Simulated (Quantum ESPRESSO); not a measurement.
**Band extrema and thermoelectric coefficients of InP**

Wanted: the gap, valleys, effective masses and constant-relaxation-time transport of InP.

Method: DFT LDA, scalar-relativistic, plane waves, GBRV ultrasoft pseudopotentials, in Quantum ESPRESSO 7.5.

The database entry behind the starting cell differs from later determinations by our own check (0.1 to 0.3 % short, probably kX units), so it need not match the best structure at ambient conditions.

**1. The structure**

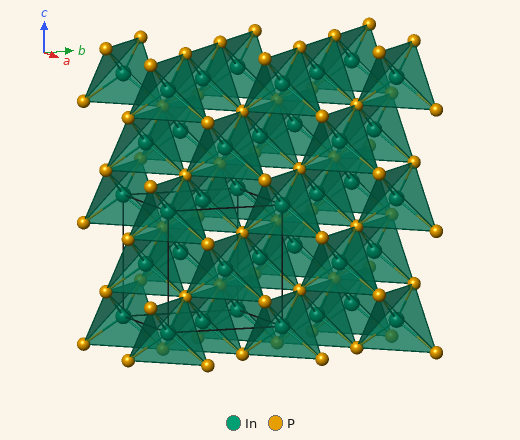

Start, viewed slightly off an axis; indium teal, phosphorus orange. 1×2×2 cells are drawn. This picture shows the conventional cell, with its axes. Some periodic images of atoms are drawn too.

**2. A first look on a coarse mesh**

A cheap first run: it tells metal from semiconductor and sets the mesh and the occupations of what follows.

probe.in reads:

```
&control
   calculation = 'scf'
   prefix = 'x'
   outdir = './tmp'
   pseudo_dir = './pseudo'
   tprnfor = .true.
   tstress = .true.
   verbosity = 'high'
/
&system
   ibrav = 0
   nat = 2
   ntyp = 2
   ecutwfc = 40.0
   ecutrho = 240.0
   occupations = 'smearing'
   smearing = 'gaussian'
   degauss = 0.01
/
&electrons
   conv_thr = 1.0d-07
   mixing_beta = 0.7
   electron_maxstep = 100
/
ATOMIC_SPECIES
 In    114.8180  In.upf
 P      30.9738  P.upf
CELL_PARAMETERS angstrom
     0.000000000    2.930500000    2.930500000
     2.930500000    0.000000000    2.930500000
     2.930500000    2.930500000    0.000000000
ATOMIC_POSITIONS crystal
 In     0.000000000   0.000000000   0.000000000
 P      0.250000000   0.250000000   0.250000000
K_POINTS automatic
 6 6 6 0 0 0
```

On the command line:

```sh
OMP_NUM_THREADS=1 mpirun -n 4 pw.x -nk 4 -in probe.in > probe.out
```

What it wrote:

```text
Program PWSCF v.7.5

     This program is part of the open-source Quantum ESPRESSO suite
     for quantum simulation of materials; please cite
         "P. Giannozzi et al., J. Phys.:Condens. Matter 21 395502 (2009);
         "P. Giannozzi et al., J. Phys.:Condens. Matter 29 465901 (2017);
         "P. Giannozzi et al., J. Chem. Phys. 152 154105 (2020);
     in publications or presentations arising from this work. More details at

     Message from routine setup:
     using ibrav=0 with symmetry is DISCOURAGED, use correct ibrav instead

     G-vector sticks info
     --------------------
     sticks:   dense  smooth     PW     G-vecs:    dense   smooth      PW
     Sum        1027     673    211                21331    11575    1989

     Using Slab Decomposition

     bravais-lattice index     =            0
     lattice parameter (alat)  =       7.8317  a.u.
     unit-cell volume          =     339.6658 (a.u.)^3
     number of atoms/cell      =            2
     number of atomic types    =            2
     number of electrons       =        18.00
     number of Kohn-Sham states=           13
     kinetic-energy cutoff     =      40.0000  Ry
     charge density cutoff     =     240.0000  Ry
     scf convergence threshold =      1.0E-07
     mixing beta               =       0.7000
     number of iterations used =            8  plain     mixing
     Exchange-correlation=  SLA  PZ   NOGX NOGC
                           (   1   1   0   0   0   0   0)

     celldm(1)=   7.831692  celldm(2)=   0.000000  celldm(3)=   0.000000
     celldm(4)=   0.000000  celldm(5)=   0.000000  celldm(6)=   0.000000

     crystal axes: (cart. coord. in units of alat)
               a(1) = (   0.000000   0.707107   0.707107 )
               a(2) = (   0.707107   0.000000   0.707107 )
               a(3) = (   0.707107   0.707107   0.000000 )

     reciprocal axes: (cart. coord. in units 2 pi/alat)
               b(1) = ( -0.707107  0.707107  0.707107 )
               b(2) = (  0.707107 -0.707107  0.707107 )
               b(3) = (  0.707107  0.707107 -0.707107 )

     PseudoPot. # 1 for In read from file:
     ./pseudo/In.upf
     Pseudo is Ultrasoft + core correction, Zval = 13.0
     Using radial grid of  889 points,  6 beta functions with:
                l(1) =   0
                l(2) =   0
                l(3) =   1
                l(4) =   1
                l(5) =   2
                l(6) =   2
     Q(r) pseudized with  6 coefficients,  rinner =    1.400   1.400   1.400
                                                       1.400   1.400

     PseudoPot. # 2 for P  read from file:
     ./pseudo/P.upf
     Pseudo is Ultrasoft + core correction, Zval =  5.0
     Using radial grid of  903 points,  6 beta functions with:
                l(1) =   0
                l(2) =   0
                l(3) =   1
                l(4) =   1
                l(5) =   2
                l(6) =   2
     Q(r) pseudized with  8 coefficients,  rinner =    1.300   1.300   1.300
                                                       1.300   1.300

     atomic species   valence    mass     pseudopotential
     In               13.00   114.81800     In( 1.00)
     P                 5.00    30.97380     P ( 1.00)

     24 Sym. Ops. (no inversion) found

                                    s                        frac. trans.

      isym =  1     identity

 cryst.   s( 1) = (     1          0          0      )
                  (     0          1          0      )
                  (     0          0          1      )

 cart.    s( 1) = (  1.0000000 -0.0000000  0.0000000 )
                  ( -0.0000000  1.0000000  0.0000000 )
                  ( -0.0000000  0.0000000  1.0000000 )

      isym =  2     180 deg rotation - cart. axis [0,0,1]

 cryst.   s( 2) = (     0          1         -1      )
                  (     1          0         -1      )
                  (     0          0         -1      )

 cart.    s( 2) = ( -1.0000000  0.0000000  0.0000000 )
                  (  0.0000000 -1.0000000  0.0000000 )
                  (  0.0000000 -0.0000000  1.0000000 )

      isym =  3     180 deg rotation - cart. axis [0,1,0]

 cryst.   s( 3) = (     0         -1          1      )
                  (     0         -1          0      )
                  (     1         -1          0      )

 cart.    s( 3) = ( -1.0000000 -0.0000000 -0.0000000 )
                  (  0.0000000  1.0000000 -0.0000000 )
                  (  0.0000000  0.0000000 -1.0000000 )

      isym =  4     180 deg rotation - cart. axis [1,0,0]

 cryst.   s( 4) = (    -1          0          0      )
                  (    -1          0          1      )
                  (    -1          1          0      )

 cart.    s( 4) = (  1.0000000  0.0000000 -0.0000000 )
                  ( -0.0000000 -1.0000000 -0.0000000 )
                  ( -0.0000000 -0.0000000 -1.0000000 )

      isym =  5     120 deg rotation - cart. axis [-1,-1,-1]

 cryst.   s( 5) = (     0          0          1      )
[...]
cart.    s( 5) = (  0.0000000  1.0000000 -0.0000000 )
[...]
isym =  6     120 deg rotation - cart. axis [-1,1,1]

 cryst.   s( 6) = (     1         -1          0      )
[...]
cart.    s( 6) = ( -0.0000000 -1.0000000 -0.0000000 )
[...]
isym =  7     120 deg rotation - cart. axis [1,1,-1]

 cryst.   s( 7) = (    -1          1          0      )
[...]
cart.    s( 7) = ( -0.0000000  1.0000000  0.0000000 )
[...]
isym =  8     120 deg rotation - cart. axis [1,-1,1]

 cryst.   s( 8) = (     0          0         -1      )
[...]
cart.    s( 8) = (  0.0000000 -1.0000000  0.0000000 )
[...]
isym =  9     120 deg rotation - cart. axis [1,1,1]

 cryst.   s( 9) = (     0          1          0      )
[...]
cart.    s( 9) = ( -0.0000000  0.0000000  1.0000000 )
[...]
isym = 10     120 deg rotation - cart. axis [-1,1,-1]

 cryst.   s(10) = (    -1          0          1      )
[...]
cart.    s(10) = (  0.0000000 -0.0000000  1.0000000 )
[...]
isym = 11     120 deg rotation - cart. axis [1,-1,-1]

 cryst.   s(11) = (     1          0         -1      )
[...]
cart.    s(11) = (  0.0000000  0.0000000 -1.0000000 )
[...]
isym = 12     120 deg rotation - cart. axis [-1,-1,1]

 cryst.   s(12) = (     0         -1          0      )
[...]
1.0000   0.0000   0.0000   0.0000   0.0000

          k = 0.2357 0.0000-0.0000 (  1447 PWs)   bands (ev):

    -7.4812  -7.4004  -7.4004  -7.2831  -7.2631  -4.4112   4.5020   5.9029
     5.9029   9.2324   9.6780  11.8881  11.8881

     occupation numbers
     1.0000   1.0000   1.0000   1.0000   1.0000   1.0000   1.0000   1.0000
     1.0000   0.0000   0.0000   0.0000   0.0000

          k = 0.3536 0.1179-0.1179 (  1437 PWs)   bands (ev):

    -7.5279  -7.3826  -7.3773  -7.2878  -7.2550  -3.7490   2.6925   5.1896
     5.3967   9.3020  10.3232  12.1250  12.5617

     occupation numbers
     1.0000   1.0000   1.0000   1.0000   1.0000   1.0000   1.0000   1.0000
     1.0000   0.0000   0.0000   0.0000   0.0000

          k =-0.2357-0.4714 0.4714 (  1451 PWs)   bands (ev):

    -7.5547  -7.3786  -7.3682  -7.2764  -7.2549  -2.9519   1.1466   4.5096
     5.3164   9.1613  10.9860  12.3389  13.1902

     occupation numbers
     1.0000   1.0000   1.0000   1.0000   1.0000   1.0000   1.0000   1.0000
     1.0000   0.0000   0.0000   0.0000   0.0000

          k =-0.1179-0.3536 0.3536 (  1453 PWs)   bands (ev):

    -7.5425  -7.3819  -7.3761  -7.2692  -7.2647  -3.1765   1.5388   4.3273
     5.7005   9.2821  11.2290  11.9834  12.9505

     occupation numbers
     1.0000   1.0000   1.0000   1.0000   1.0000   1.0000   1.0000   1.0000
     1.0000   0.0000   0.0000   0.0000   0.0000

          k = 0.0000-0.2357 0.2357 (  1444 PWs)   bands (ev):

[...]
occupation numbers
[...]
k = 0.4714 0.0000-0.0000 (  1439 PWs)   bands (ev):

[...]
occupation numbers
[...]
k =-0.1179-0.5893 0.5893 (  1459 PWs)   bands (ev):

[...]
occupation numbers
[...]
k =-0.0000-0.4714 0.4714 (  1464 PWs)   bands (ev):

[...]
occupation numbers
[...]
k =-0.7071 0.0000 0.0000 (  1428 PWs)   bands (ev):

    -7.6129  -7.3245  -7.3200  -7.3200  -7.2356  -2.3965   0.8488   4.3697
     4.3697   8.3362   8.8529  15.6894  16.1291

     occupation numbers
     1.0000   1.0000   1.0000   1.0000   1.0000   1.0000   1.0000   1.0000
     1.0000   0.0000   0.0000   0.0000   0.0000

          k =-0.2357-0.4714 0.7071 (  1458 PWs)   bands (ev):

    -7.5597  -7.3714  -7.3524  -7.2924  -7.2534  -3.0484   1.7408   3.9671
     4.9803  10.1642  10.3602  11.6452  14.0859

     occupation numbers
     1.0000   1.0000   1.0000   1.0000   1.0000   1.0000   1.0000   1.0000
     1.0000   0.0000   0.0000   0.0000   0.0000

          k =-0.1179-0.3536 0.5893 (  1448 PWs)   bands (ev):

    -7.5693  -7.3719  -7.3413  -7.2865  -7.2584  -2.5479   1.0930   3.5696
     4.6115  10.2570  10.8630  12.2895  14.0137

     occupation numbers
     1.0000   1.0000   1.0000   1.0000   1.0000   1.0000   1.0000   1.0000
     1.0000   0.0000   0.0000   0.0000   0.0000

          k =-0.7071 0.2357 0.0000 (  1458 PWs)   bands (ev):

    -7.5890  -7.3535  -7.3285  -7.3012  -7.2498  -2.3342   0.9549   3.8762
     3.8859   9.8805  10.2213  13.3677  13.6413

     occupation numbers
     1.0000   1.0000   1.0000   1.0000   1.0000   1.0000   1.0000   1.0000
     1.0000   0.0000   0.0000   0.0000   0.0000

     the Fermi energy is     6.9889 ev

!    total energy              =    -148.70233356 Ry
     estimated scf accuracy    <       0.00000008 Ry
     smearing contrib. (-TS)   =      -0.00000554 Ry
     internal energy E=F+TS    =    -148.70232801 Ry

     The total energy is F=E-TS. E is the sum of the following terms:
     one-electron contribution =     -55.84490355 Ry
     hartree contribution      =      40.00334450 Ry
     xc contribution           =     -43.14036474 Ry
     ewald contribution        =     -89.72040422 Ry

     convergence has been achieved in   7 iterations

     Forces acting on atoms (cartesian axes, Ry/au):

     atom    1 type  1   force =     0.00000000   -0.00000000   -0.00000000
     atom    2 type  2   force =     0.00000000    0.00000000   -0.00000000
     The non-local contrib.  to forces
     atom    1 type  1   force =     0.00000000    0.00000000   -0.00000000
     atom    2 type  2   force =     0.00000000    0.00000000   -0.00000000
     The ionic contribution  to forces
     atom    1 type  1   force =     0.00000000    0.00000000    0.00000000
     atom    2 type  2   force =     0.00000000   -0.00000000    0.00000000
     The local contribution  to forces
     atom    1 type  1   force =    -0.00000000    0.00000000    0.00000000
     atom    2 type  2   force =    -0.00000000   -0.00000000   -0.00000000
     The core correction contribution to forces
     atom    1 type  1   force =     0.00000000    0.00000000   -0.00000000
     atom    2 type  2   force =    -0.00000000   -0.00000000   -0.00000000
     The Hubbard contrib.    to forces
     atom    1 type  1   force =     0.00000000    0.00000000    0.00000000
     atom    2 type  2   force =     0.00000000    0.00000000    0.00000000
     The SCF correction term to forces
     atom    1 type  1   force =     0.00000000   -0.00000000    0.00000000
     atom    2 type  2   force =     0.00000000   -0.00000000   -0.00000000

     Total force =     0.000000     Total SCF correction =     0.000000

     Computing stress (Cartesian axis) and pressure

          total   stress  (Ry/bohr**3)                   (kbar)     P=      -17.20
  -0.00011694  -0.00000000   0.00000000          -17.20       -0.00        0.00
  -0.00000000  -0.00011694  -0.00000000           -0.00      -17.20       -0.00
   0.00000000  -0.00000000  -0.00011694            0.00       -0.00      -17.20

     kinetic stress (kbar)  12011.94     -0.00     -0.00
                               -0.00  12011.94     -0.00
                               -0.00     -0.00  12011.94

     local   stress (kbar)   -905.05     -0.00      0.00
                               -0.00   -905.05      0.00
                                0.00      0.00   -905.05

     nonloc. stress (kbar)   -375.80     -0.00     -0.00
                               -0.00   -375.80     -0.00
                               -0.00     -0.00   -375.80

     hartree stress (kbar)   5774.99      0.00      0.00
                                0.00   5774.99     -0.00
                                0.00     -0.00   5774.99

     exc-cor stress (kbar)   6407.79      0.00      0.00
                                0.00   6407.79      0.00
                                0.00      0.00   6407.79

     corecor stress (kbar)  -9978.81     -0.00     -0.00
                               -0.00  -9978.81     -0.00
                               -0.00     -0.00  -9978.81

     ewald   stress (kbar) -12952.27      0.00      0.00
                                0.00 -12952.27      0.00
                                0.00      0.00 -12952.27

     hubbard stress (kbar)      0.00      0.00      0.00
                                0.00      0.00      0.00
                                0.00      0.00      0.00

     DFT-D   stress (kbar)      0.00      0.00      0.00
[...]
XDM     stress (kbar)      0.00      0.00      0.00
[...]
dft-nl  stress (kbar)      0.00      0.00      0.00
                                0.00      0.00      0.00
                                0.00      0.00      0.00

     TS-vdW  stress (kbar)      0.00      0.00      0.00
                                0.00      0.00      0.00
                                0.00      0.00      0.00

     MDB     stress (kbar)      0.00      0.00      0.00
                                0.00      0.00      0.00
                                0.00      0.00      0.00

     3D-RISM stress (kbar)      0.00      0.00      0.00
                                0.00      0.00      0.00
                                0.00      0.00      0.00

     Writing all to output data dir ./tmp/x.save/ :
     XML data file, charge density, pseudopotentials, collected wavefunctions

   JOB DONE.
```

It took 2.2 s on 4 MPI ranks of Arm Neoverse V2, shared host; peak memory 0.08 GiB; 8.6 s of CPU time.

This step gave:

```yaml
free_energy: -2023.1983 eV
energy_per_atom: -1011.5991 eV
volume_per_atom: 25.17 Å³
pressure: -1.72 GPa
gap_on_the_ground_state_mesh: 0.4532 eV
```

The cell starts stretched (-1.7 GPa), and the mesh shows a gap of 0.45 eV.

(Part 1 of 4 ends here.)

[Launcher and loader lines and one remark on files are left out of these logs.]

[Logs are printed without paths, hosts, clocks, repeated set-up lines and the standing remarks that a program may print on its own settings, such as how far it seeks lower states.]

[Hosts, paths, dates, database ids (printed as entryN), source tags and the programs' standing remarks are cut or masked in the printed files.]
